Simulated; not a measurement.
# The antisite Ca_Mg (site 2) in CaMg3Si4O12 (C2) at charge 0, part 2 of 2

How does the lattice of CaMg3Si4O12 (C2) respond to Ca_Mg (site 2) at charge 0, and which states lie at the filling edge? The model is a cell of 80 host atoms with 1 Mg taken out and 1 Ca put in.

Plane-wave PAW DFT, PBEsol; relaxation and single points of a defect supercell.

So far: The structure; Geometry, PBEsol.

### 3. Single point

Level of this step: plane-wave PAW DFT, PBEsol; single point of a neutral defect supercell on the structure relaxed with PBEsol.

Defect states can disperse in a cell of this size, so the energy is taken again at a 2×2×2 shifted mesh, on the relaxed structure. This run also reports how far each state near the gap is spread.

The sampling is now a 2×2×2 shifted mesh.

The input, q0.point/input.yaml:

```yaml
crystal:
  checkpoint: "../q0.relax.run"
  host: checkpoint
basis:
  ecutwfc: 420
  xc_grid: 2
hamiltonian:
  xc: pbesol
kpoints:
  mp_grid: { grid: [2, 2, 2], shift: [0.5, 0.5, 0.5] }
scf:
  occupations: { method: fermi_dirac, width: 0.01 }
  max_iter: 80
output:
  forces: true
  eigenvalues: true
  charged_corrections:
    epsilon: [[2.95, 0.0, 0.03], [0.0, 2.96, 0.0], [0.03, 0.0, 3.03]]
    static_epsilon: [[8.32, 0.0, -0.49], [0.0, 8.02, 0.0], [-0.49, 0.0, 7.21]]
    defect_position: [0.372296, 0.627704, 0.372296]
  eigenstates: { localisation: true }
  populations: true
  band_densities: [{ bands: [v1, v1] }, { bands: [c1, c1] }]
  write_density: true
  write_potential: true
  volumetric_format: npy
checkpoint:
  read: "../q0.relax.run"
  write: "../q0.point.run"
  compress: false
  write_wavefunctions: false
  write_every: 100000
```

On the command line:

```
$ dft run input.yaml --threads 4 --pin off --max-ram 7536MiB --backend cpu --events-out ev --progress --plain --runs-dir out
```

Numbers of over 12 decimals in the logs are rounded to 6 here.

The log of the run:

```text
[...]
crystal.checkpoint: the structure is that of <dir>, a `relax` run, at its step 6: its result, under pbesol at a charge of 0 e; 80 atoms read, 0 with a starting moment; crystal.structure_sha256 for this input is
[...]
Crystal: 80 atoms, lattice volume = 867.851 Å³
Basis set: ecut = 420 eV, 16945 PW (Γ), exchange–correlation on 144×144×180 points (8 copies of the dense FFT grid, shifted against one another)
Bands: 336, of which v1, the nominal top of the filled ones, is band 256 counted from 1 (255 counted from 0)
Symmetry: 1 space group operations
[...]
k-points: 4 of 8 (time reversal used)
[...]
Stability of the state it starts from, as read at its close in the unpolarized treatment: not read negative (Ritz values of 1 − χ₀K, real part plus size of imaginary part, from 1.0 to 1.2, by its mixing steps under no symmetry)
[...]
iter 1 solved again at ethr=3.41e-7 eV; its pass at ethr=3.10e-3 eV (dr2=1.75e-3 eV) is discarded
[...]
SCF iter   5: F=-66978.631969 eV  HF=-66978.631969 eV  |F-HF|=1.45e-8  |Δ(HF+E_count)|=   7.90e-8  Δρ=2.92e-6  dr2=5.80e-8  ethr=1.95e-11  ⟨swp⟩=13.8  Hψ=9413  notcnv=0
SCF 1 converged in 5 iterations: F = -66978.631969 eV  dr2 = 5.80e-8
[...]
SCF converged after 5 iterations
Free energy (F): -66978.631969 eV
[...]
Internal energy: -66978.631969 eV  (E = F + TS)
E sigma→0 (E₀):  -66978.631969 eV
Fermi energy:    8.431572 eV
[...]
--- Forces (eV/Å), atoms counted from 1 ---
  atom   1  Ca     0.00201951     0.00816953     0.00093700
  atom   2  Ca     0.00487692     0.00250149     0.00386773
  [... 3 atoms left out ...]
  atom   6  Mg    -0.00249802     0.00082262     0.00071084
  [... 6 atoms left out ...]
  atom  13  Ca     0.00021179     0.00103400    -0.00300756
  [... 29 atoms left out ...]
  atom  43  O     -0.00045215    -0.00238863     0.00235399
  [... 2 atoms left out ...]
  atom  46  O      0.00234815     0.00042329     0.00089563
  [... 3 atoms left out ...]
  atom  50  O      0.00074550     0.00271666     0.00601926
  [... 4 atoms left out ...]
  atom  55  O      0.00013934     0.00604780    -0.00010548
  [... 9 atoms left out ...]
  atom  65  O      0.00064058     0.00585606    -0.00145357
  [... 3 atoms left out ...]
  atom  69  O     -0.00608797     0.00403125     0.00007747
  [... 3 atoms left out ...]
  atom  73  O     -0.00364493    -0.00243871     0.00151369
  [... 3 atoms left out ...]
  atom  77  O      0.00591525    -0.00233512     0.00170606
  [... 3 atoms left out ...]
  max |Σ_I F_I| component: 1.54e-4 eV/Å
--- Band table (eV) ---
[...]
[... further k-points left out ...]
--- Löwdin populations: 80 sites ---
  site symbol       q [e]
     0     Ca      8.2387
     1     Ca      8.2409
  [... 3 atoms left out ...]
     5     Mg      8.4012
  [... 6 atoms left out ...]
    12     Ca      8.2417
  [... 29 atoms left out ...]
    42      O      7.0430
  [... 2 atoms left out ...]
    45      O      7.0429
  [... 3 atoms left out ...]
    49      O      6.9973
  [... 4 atoms left out ...]
    54      O      6.9974
  [... 9 atoms left out ...]
    64      O      6.8333
  [... 3 atoms left out ...]
    68      O      6.8332
  [... 3 atoms left out ...]
    72      O      6.8348
  [... 3 atoms left out ...]
    76      O      6.8348
  [... 3 atoms left out ...]
  spilling = 0.011792 (of n_electrons = 512.000000)
--- Band densities, each state counted as filled ---
  window                                       electrons  max residual (eV)  cut levels
  bands: [v1, v1]                               2.000000             2.0e-9           0
  bands: [c1, c1]                               2.000000             1.4e-4           0
```

Wall time 1.7 min (4 threads of Arm Neoverse V1, shared host); peak memory 4.9 GiB; 6.6 min of CPU time.

Under PBEsol at a 2×2×2 shifted mesh the largest force component on this structure is 0.01 eV/Å.

States next to the filling edge at the first k-point, on the run's own zero (eigenstates.tsv). The participation number counts the atoms that a state is spread over, of 80; bands count from 0.

| spin | band | energy (eV) | occupation | participation | largest share on | share |
| --- | --- | --- | --- | --- | --- | --- |
| both | 250 | 5.601 | 2.00 | 21.6 | O59 | 0.11 |
| both | 251 | 5.638 | 2.00 | 29.0 | O59 | 0.08 |
| both | 252 | 5.696 | 2.00 | 17.4 | O57 | 0.11 |
| both | 253 | 5.716 | 2.00 | 15.2 | O55 | 0.13 |
| both | 254 | 5.761 | 2.00 | 13.6 | O64 | 0.16 |
| both | 255 | 5.788 | 2.00 | 15.1 | O50 | 0.12 |
| both | 256 | 11.051 | 0.00 | 61.5 | Mg16 | 0.04 |
| both | 257 | 12.257 | 0.00 | 23.2 | Mg16 | 0.16 |
| both | 258 | 12.486 | 0.00 | 20.4 | Mg15 | 0.16 |
| both | 259 | 12.771 | 0.00 | 37.6 | Ca13 | 0.07 |
| both | 260 | 12.807 | 0.00 | 29.1 | Ca13 | 0.14 |

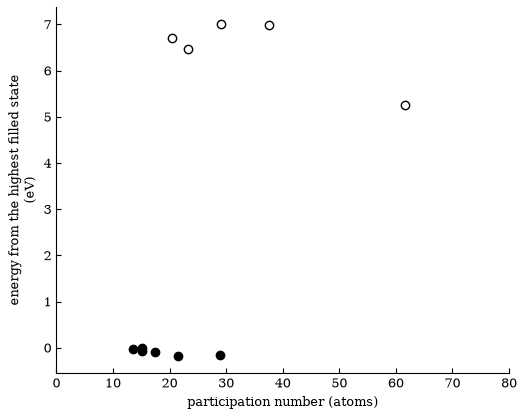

States next to the filling edge at the first k-point: energy against spread. Filled marks are occupied, open marks empty.

Under PBEsol at the first k-point of a 2×2×2 shifted mesh, the highest filled state is spread over 15 of 80 atoms, and the lowest empty one, 5.26 eV above it, is spread over 62 of 80 atoms.

Löwdin populations of the atoms near the centre, and their excess over far atoms of the same element, which can also hold differences between inequivalent host sites (the log counts sites from 0):

| atom | distance from the centre (Å) | electrons | excess |
| --- | --- | --- | --- |
| Ca13 | 0.39 | 8.242 | 0.001 |
| O46 | 2.03 | 7.043 | 0.066 |
| O43 | 2.03 | 7.043 | 0.066 |
| O55 | 2.27 | 6.997 | 0.020 |
| O50 | 2.27 | 6.997 | 0.020 |
| O73 | 2.84 | 6.835 | -0.142 |
| O77 | 2.84 | 6.835 | -0.142 |
| O69 | 2.95 | 6.833 | -0.144 |

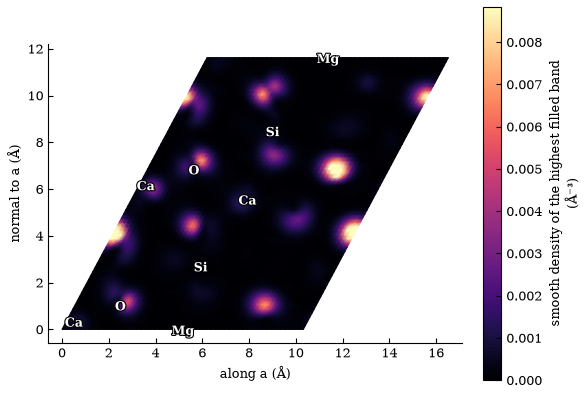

Smooth density of the highest filled band in the ac plane at fractional y = 0.628, through the centre, with atoms of Ca and Mg and Si and O within 0.45 Å of it.

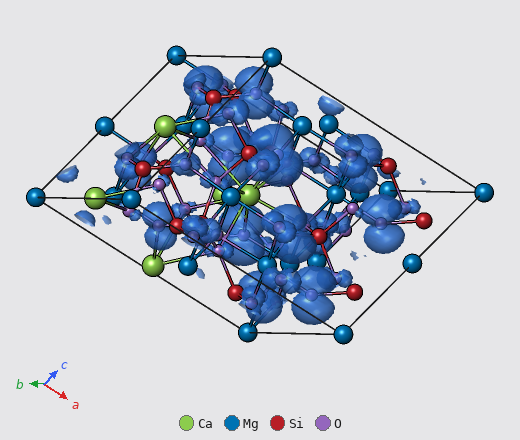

Surface of smooth density of the highest filled band = 0.0081 Å⁻³, which holds about 70 % of the integral of its size. Bonds to atoms that aren't drawn are left out.

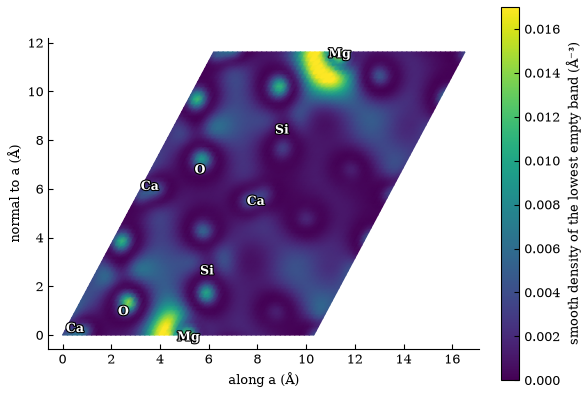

Smooth density of the lowest empty band in the ac plane at fractional y = 0.628, through the centre, with atoms of Ca and Mg and Si and O within 0.45 Å of it.

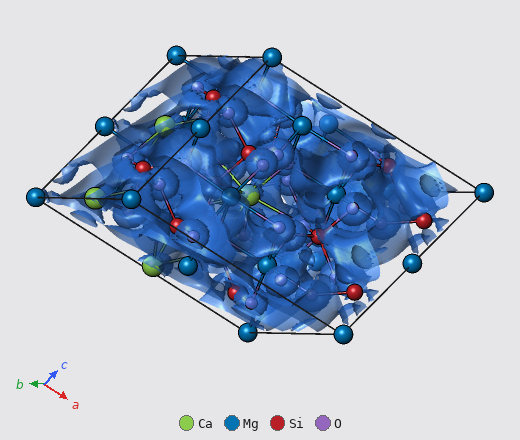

Surface of smooth density of the lowest empty band = 0.0022 Å⁻³, which holds about 70 % of the integral of its size. Bonds to atoms that aren't drawn are left out.

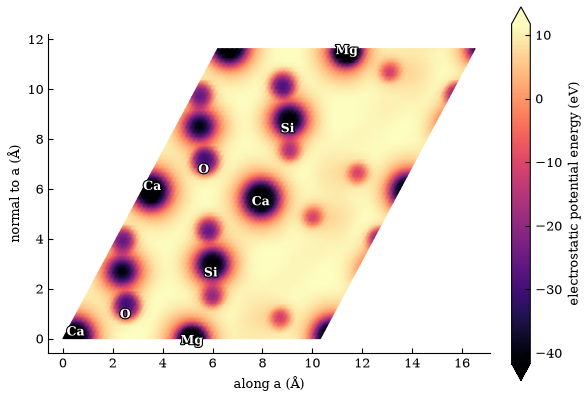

Electrostatic potential energy in the ac plane at fractional y = 0.628, through the centre, with atoms of Ca and Mg and Si and O within 0.45 Å of it. With pseudopotentials it is smooth inside the atoms' cores, unlike the true potential.

From the caveats of place-levels on the PBEsol run of this state at a 2×2×2 shifted mesh, each cut to its opening words:

- charge 0: its displacements don't fall off away from the defect: farther atoms stand 0.029 Å off the host's places

### 4. Outcome

```yaml
charge: 0
total_moment: none, the run has no spin polarisation
energy_gained_in_the_first_finished_relaxation_of_this_state_as_set_up: 3.68 eV, from the randomly displaced start
largest_displacement_from_the_ideal_sites: 0.39 Å
neighbours_of_ca13: O 2.31, O 2.31, O 2.33, O 2.33, O 2.53, O 2.53 Å
move_of_ca13_off_its_site: 0.39 Å
highest_filled_state_at_the_first_k_point: spread over 15 of 80 atoms
lowest_empty_state_at_the_first_k_point: 5.26 eV above it, spread over 62 of 80 atoms
```

At charge 0 the cell relaxes by 3.68 eV from its start (a figure that depends in part on that start) in its first finished relaxation; after the last one (PBEsol) atoms stand up to 0.39 Å from the ideal sites; at the first k-point the highest filled state is spread over 15 of 80 atoms and the lowest empty one lies 5.26 eV above it. place-levels (PBEsol) holds charge 0 at 0 μB, and puts (+1/0) at 0.00 eV (with band filling) and (0/−1) at 4.85 eV (with band filling) above the valence top, with a gap of 4.79 eV. The energy fell by 3.679 eV from the randomly displaced start; against the sites as typed, Ca13 ends farthest off, by 0.39 Å, once the mean shift is taken out. Limits: PBEsol makes the gap too small and tends to spread out bound carriers.

[Logs are printed without paths, hosts, clocks, repeated set-up lines and the standing remarks that a program may print on its own settings, such as how far it seeks lower states.]

[Hosts, paths, dates, database ids (printed as entryN), source tags and the programs' standing remarks are cut or masked in the printed files.]

[A defect's name tells the site on which it was built; relaxed atoms can leave that site.]

[For some hosts the program warned that the k-mesh of the response run may be too coarse for force constants and the static dielectric constant; such warnings are not shown here.]
